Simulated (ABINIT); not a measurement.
**Positron calculation of HfBe₂ (part 1 of 2)**

HfBe₂ (P6/mmm, 3 atoms in the cell), computed with Kohn-Sham DFT of a periodic cell, AM05, JTH PAW PBE v2.0, no spin polarisation (ABINIT 10.8.3).

The structure derives from a Materials Project entry.

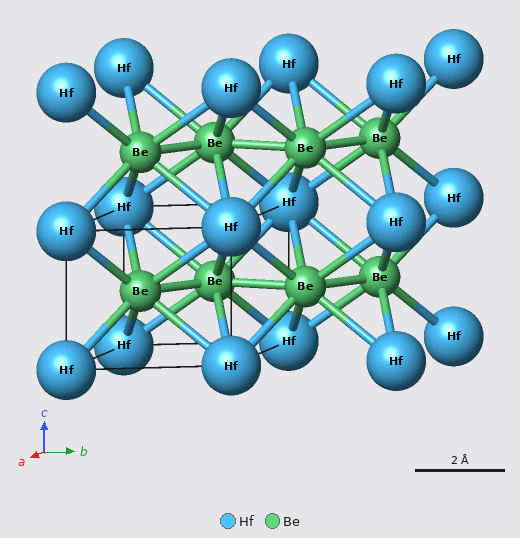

The input geometry (ball-and-stick view of the cell of the calculation, repeated 1 × 2 × 2, seen slightly off an axis). Near neighbours in the crystal (not all of them lie inside the picture): Hf has 12 Be at 2.70 Å; Be has 3 Be at 2.18 Å and 6 Hf at 2.70 Å.

## The input
```
# Datasets
ndtset 2

# Pseudopotentials
pp_dirpath "./"
pseudos "Hf.GGA_PBE-JTH.xml, Be.GGA_PBE-JTH.xml"

# Structure
acell 3*1.0
rprim
     7.1422224053     0.0000000000     0.0000000000
    -3.5711112026     6.1853460424     0.0000000000
     0.0000000000     0.0000000000     5.9903528245
ntypat 2
znucl 72 4
natom 3
typat 1 2 2
xred
            0.0            0.0            0.0
            2/3            1/3            1/2
            1/3            2/3            1/2

# Plane-wave basis
ecut 19.0
pawecutdg 38.0

# Exchange and correlation
ixc -120135

# SCF cycle
nstep 80
npulayit 12

# Output
iomode 3
prteig 0
prtebands 0
prtwf 0

# Dataset 1: electrons
kptopt1 1
ngkpt1 6 6 6
nshiftk1 1
shiftk1 0.0 0.0 0.0
nband1 14
occopt1 3
tsmear1 0.00367493
tolvrs1 1.0e-10
prtden1 1

# Dataset 2: positron in the electrons' density
positron2 1
ixcpositron2 11
getden2 1
kptopt2 0
nkpt2 1
kpt2 0.0 0.0 0.0
nband2 1
occopt2 2
occ2 1.0
posocc2 1.0
toldfe2 1.0e-7
nline2 10
nnsclo2 2
optforces2 0
optstress2 0
prtden2 0
```

Hardware: 1 thread of Arm Neoverse V1, 24 GiB of memory available, shared host.

Launch command:
```bash
abinit run.abi > log 2>&1
```

## The program's output
```
.Version 10.8.3 of ABINIT
 DATASET    1 : space group P6/m m m (#191); Bravais hP (primitive hexag.)
================================================================================
 Values of the parameters that define the memory need for DATASET  1.
     intxc =       0    ionmov =       0      iscf =      17    lmnmax =      18
     lnmax =       6     mgfft =      30  mpssoang =       3    mqgrid =    3001
     natom =       3  nloc_mem =       2    nspden =       1   nspinor =       1
    nsppol =       1      nsym =      24    n1xccc =       1    ntypat =       2
    occopt =       3   xclevel =       2
       mpw =        1062          nfft =       21600          nkpt =          28
 PAW method is used; the additional fine FFT grid is defined by:
   mgfftf=        40    nfftf =     57600
================================================================================
================================================================================

 DATASET    2 : space group P6/m m m (#191); Bravais hP (primitive hexag.)
================================================================================
 Values of the parameters that define the memory need for DATASET  2.
     intxc =       0    ionmov =       0      iscf =      17    lmnmax =      18
     lnmax =       6     mgfft =      30  mpssoang =       3    mqgrid =    3001
     natom =       3  nloc_mem =       2    nspden =       1   nspinor =       1
    nsppol =       1      nsym =      24    n1xccc =       1    ntypat =       2
    occopt =       2   xclevel =       2
       mpw =         513          nfft =       21600          nkpt =           1
 PAW method is used; the additional fine FFT grid is defined by:
   mgfftf=        40    nfftf =     57600
================================================================================
================================================================================

--------------------------------------------------------------------------------
------------- Echo of variables that govern the present computation ------------
--------------------------------------------------------------------------------
 -outvars: echo values of preprocessed input variables --------
            acell      1.0000000000E+00  1.0000000000E+00  1.0000000000E+00 Bohr
              amu      1.78490000E+02  9.01218200E+00
             ecut      1.90000000E+01 Hartree
           getden1          0
           getden2          1
              ixc     -120135
      ixcpositron1          1
      ixcpositron2         11
           jdtset        1    2
           kptopt1          1
           kptopt2          0
         kptrlatt        6    0    0      0    6    0      0    0    6
          kptrlen1     3.59421169E+01
          kptrlen2     3.00000000E+01
            natom           3
            nband1         14
            nband2          1
           ndtset           2
            ngfft          30      30      24
          ngfftdg          40      40      36
             nkpt1         28
             nkpt2          1
            nline1          4
            nline2         10
           nnsclo1          0
           nnsclo2          2
         npulayit          12
            nstep          80
             nsym          24
           ntypat           2
           occopt1          3
           occopt2          2
        optforces1          2
        optforces2          0
        optstress1          1
        optstress2          0
        pawecutdg      3.80000000E+01 Hartree
         positron1          0
         positron2          1
           prtden1          1
           prtden2          0
        prtebands           0
           prteig           0
            prtwf           0
            rprim      7.1422224053E+00  0.0000000000E+00  0.0000000000E+00
                      -3.5711112026E+00  6.1853460424E+00  0.0000000000E+00
                       0.0000000000E+00  0.0000000000E+00  5.9903528245E+00
           shiftk1     0.00000000E+00  0.00000000E+00  0.00000000E+00
           shiftk2     5.00000000E-01  5.00000000E-01  5.00000000E-01
          spgroup         191
           toldfe1     0.00000000E+00 Hartree
           toldfe2     1.00000000E-07 Hartree
           tolvrs1     1.00000000E-10
           tolvrs2     0.00000000E+00
           tsmear1     3.67493000E-03 Hartree
           tsmear2     1.00000000E-02 Hartree
            typat      1  2  2
           useylm           1
           xangst      0.0000000000E+00  0.0000000000E+00  0.0000000000E+00
                       1.8897506648E+00  1.0910480550E+00  1.5849790989E+00
                       1.7639171876E-11  2.1820961100E+00  1.5849790989E+00
            xcart      0.0000000000E+00  0.0000000000E+00  0.0000000000E+00
                       3.5711112027E+00  2.0617820141E+00  2.9951764123E+00
                       3.3333203934E-11  4.1235640283E+00  2.9951764123E+00
             xred      0.0000000000E+00  0.0000000000E+00  0.0000000000E+00
                       6.6666666667E-01  3.3333333333E-01  5.0000000000E-01
                       3.3333333333E-01  6.6666666667E-01  5.0000000000E-01
            znucl       72.00000    4.00000

================================================================================

 chkinp: Checking input parameters for consistency, jdtset=   1.

 chkinp: Checking input parameters for consistency, jdtset=   2.

================================================================================
== DATASET  1 ==================================================================

--- !DatasetInfo
iteration_state: {dtset: 1, }
dimensions: {natom: 3, nkpt: 28, mband: 14, nsppol: 1, nspinor: 1, nspden: 1, mpw: 1062, }
cutoff_energies: {ecut:  19.0, pawecutdg:  38.0, }
electrons: {nelect:   2.00000000E+01, charge:   0.00000000E+00, occopt:   3.00000000E+00, tsmear:   3.67493000E-03, }
meta: {optdriver: 0, ionmov: 0, optcell: 0, iscf: 17, paral_kgb: 0, }
...

 Real(R)+Recip(G) space primitive vectors, cartesian coordinates (Bohr,Bohr^-1):
 R(1)=  7.1422224  0.0000000  0.0000000  G(1)=  0.1400124  0.0808362  0.0000000
 R(2)= -3.5711112  6.1853460  0.0000000  G(2)=  0.0000000  0.1616724  0.0000000
 R(3)=  0.0000000  0.0000000  5.9903528  G(3)=  0.0000000  0.0000000  0.1669351
 Unit cell volume ucvol=  2.6463652E+02 bohr^3
 Angles (23,13,12)=  9.00000000E+01  9.00000000E+01  1.20000000E+02 degrees

 Coarse grid specifications (used for wave-functions):

 getcut: wavevector=  0.0000  0.0000  0.0000  ngfft=  30  30  24
         ecut(hartree)=     19.000   => boxcut(ratio)=   2.04182

 Fine grid specifications (used for densities):

 getcut: wavevector=  0.0000  0.0000  0.0000  ngfft=  40  40  36
         ecut(hartree)=     38.000   => boxcut(ratio)=   2.01823

--- Pseudopotential description ------------------------------------------------
- pspini: atom type   1  psp file is ./Hf.GGA_PBE-JTH.xml
 Pseudopotential format is: paw10
 basis_size (lnmax)=  6 (lmn_size= 18), orbitals=   0   0   1   1   2   2
 Spheres core radius: rc_sph= 2.41119446
 Shapefunction is SIN type: shapef(r)=[sin(pi*r/rshp)/(pi*r/rshp)]**2
 Radius for shape functions =  2.41119446
 Compensation charge density is not taken into account in XC energy/potential

- pspini: atom type   2  psp file is ./Be.GGA_PBE-JTH.xml
 Pseudopotential format is: paw10
 basis_size (lnmax)=  4 (lmn_size=  8), orbitals=   0   0   1   1
 Spheres core radius: rc_sph= 1.60727588
 Shapefunction is SIN type: shapef(r)=[sin(pi*r/rshp)/(pi*r/rshp)]**2
 Radius for shape functions =  1.40108027
 Compensation charge density is not taken into account in XC energy/potential

   2.01692246E+03                                ecore*ucvol(ha*bohr**3)
--------------------------------------------------------------------------------

================================================================================

--- !BeginCycle
iteration_state: {dtset: 1, }
solver: {iscf: 17, nstep: 80, nline: 4, wfoptalg: 10, }
tolerances: {tolvrs: 1.00E-10, }
...

     iter   Etot(hartree)      deltaE(h)  residm     nres2
 ETOT  1  -78.453638140395    -7.845E+01 1.356E+01 3.277E+00
 ETOT  2  -79.388761861968    -9.351E-01 4.476E-02 2.979E-01
 ETOT  3  -79.387295148701     1.467E-03 2.559E-02 2.782E-02
 ETOT  4  -79.387334938590    -3.979E-05 6.886E-03 1.985E-03
 ETOT  5  -79.387328712037     6.227E-06 6.261E-03 4.245E-05
 ETOT  6  -79.387329244793    -5.328E-07 1.167E-03 1.373E-06
 ETOT  7  -79.387329238535     6.258E-09 6.854E-04 1.445E-07
 ETOT  8  -79.387329238112     4.238E-10 4.760E-04 2.945E-09
 ETOT  9  -79.387329238280    -1.683E-10 3.624E-04 2.954E-10
 ETOT 10  -79.387329238290    -9.763E-12 1.940E-04 6.666E-12

 At SCF step   10       nres2   =  6.67E-12 < tolvrs=  1.00E-10 =>converged.

 Cartesian components of stress tensor (hartree/bohr^3)
  sigma(1 1)=  5.50999352E-05  sigma(3 2)=  0.00000000E+00
  sigma(2 2)=  5.50999358E-05  sigma(3 1)=  0.00000000E+00
  sigma(3 3)=  1.33826350E-04  sigma(2 1)= -2.33247806E-13

--- !ResultsGS
iteration_state: {dtset: 1, }
comment   : Summary of ground state results
lattice_vectors:
- [  7.1422224,   0.0000000,   0.0000000, ]
- [ -3.5711112,   6.1853460,   0.0000000, ]
- [  0.0000000,   0.0000000,   5.9903528, ]
lattice_lengths: [   7.14222,    7.14222,    5.99035, ]
lattice_angles: [ 90.000,  90.000, 120.000, ] # degrees, (23, 13, 12)
lattice_volume:   2.6463652E+02
convergence: {deltae: -9.763E-12, res2:  6.666E-12, residm:  1.940E-04, diffor: null, }
etotal    :  -7.93873292E+01
entropy   :   0.00000000E+00
fermie    :   2.74934256E-02
cartesian_stress_tensor: # hartree/bohr^3
- [  5.50999352E-05,  -2.33247806E-13,   0.00000000E+00, ]
- [ -2.33247806E-13,   5.50999358E-05,   0.00000000E+00, ]
- [  0.00000000E+00,   0.00000000E+00,   1.33826350E-04, ]
pressure_GPa:  -2.3932E+00
xred      :
- [  0.0000E+00,   0.0000E+00,   0.0000E+00, Hf]
- [  6.6667E-01,   3.3333E-01,   5.0000E-01, Be]
- [  3.3333E-01,   6.6667E-01,   5.0000E-01, Be]
cartesian_forces: # hartree/bohr
- [  3.14169861E-30,   1.81386054E-30,  -0.00000000E+00, ]
- [  2.19918903E-29,   6.71128399E-29,  -0.00000000E+00, ]
- [ -2.51335889E-29,  -6.89267004E-29,  -0.00000000E+00, ]
force_length_stats: {min:   3.62772107E-30, max:   7.33661183E-29, mean:   4.92060105E-29, }
...

 Integrated electronic density in atomic spheres:
 ------------------------------------------------
 Atom  Sphere_radius  Integrated_density
    1        2.41119          9.45735133
    2        1.60728          2.60223802
    3        1.60728          2.60223802

================================================================================

 ----iterations are completed or convergence reached----
```
